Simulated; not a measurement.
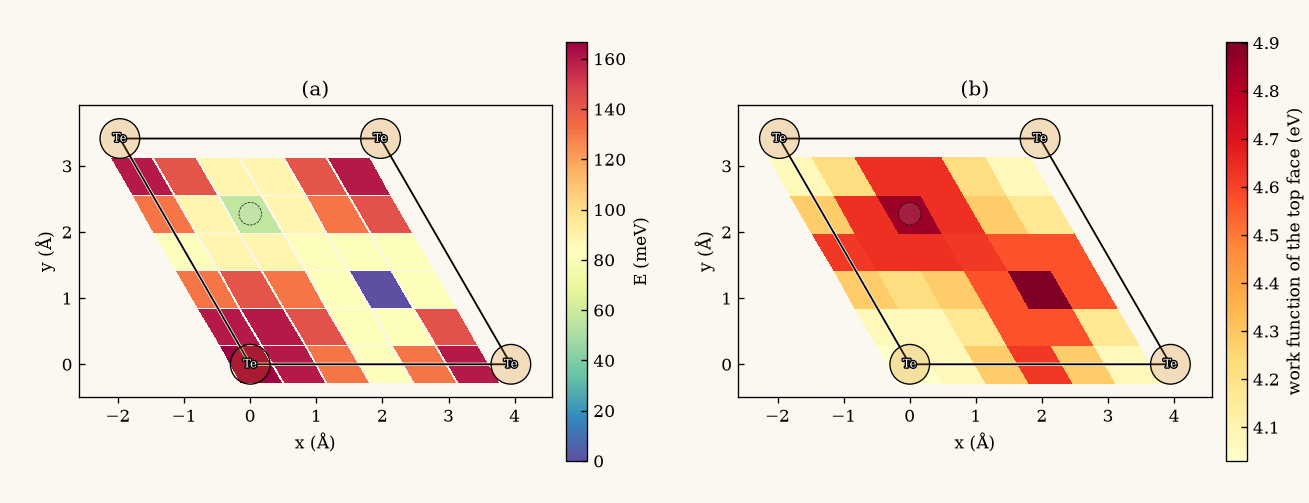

CO on a two-dimensional sheet of TePt (4 atoms of substrate and one adsorbate in a 1 × 1 cell). CO is moved over the surface cell; relaxed at each place: the height of the adsorbate's atoms; substrate rigid; the origin of the map has the adsorbate above Te4. Places are given modulo a cell vector. The map is drawn in real space over the plane of the surface. Grid: 6 × 6 points; 10 points were computed and 26 follow by symmetry. Energies are in meV, from the lowest grid point. The relaxed height changes by up to 0.8 Å between neighbouring points. With one adsorbate in each 1 × 1 cell, its nearest image is 3.9 Å away, so neighbouring adsorbates interact. The calculation used DFT PBE+D3(BJ), scalar-relativistic, plane waves, PAW. Settings: cutoff 420 eV, k-mesh 9×9×1, gaussian smearing 0.1 eV, no spin polarisation.

Panel (a) is the energy and panel (b) the computed work function of the top face on the same grid.

Drawn: one coloured cell a grid point, labelled circles for the atoms of the top layer and small ones for the second layer, the outline of one cell of the plane.

How does the work function of the top face vary over the map, and what is it at the lowest grid point?

It runs from 4.03 eV at the top site over a surface Te atom, (0/6, 0/6) of the cell vectors to 4.90 eV at a threefold hollow over a third-layer Pt atom, (4/6, 2/6) of the cell vectors. At the lowest grid point, a threefold hollow over a third-layer Pt atom, (4/6, 2/6) of the cell vectors, it is 4.90 eV.

PAW datasets: the set soft_1.

Run time: a run of the calculation behind this (6 atoms in its input) took 46 min of wall time on one thread of Arm Neoverse V2. Command: `dft run input.yaml --threads 1 --pin off --max-ram 3072MiB --backend cpu --events-out ev --progress --plain --runs-dir out`. The host was shared, so the time is rough. The program was a development build.
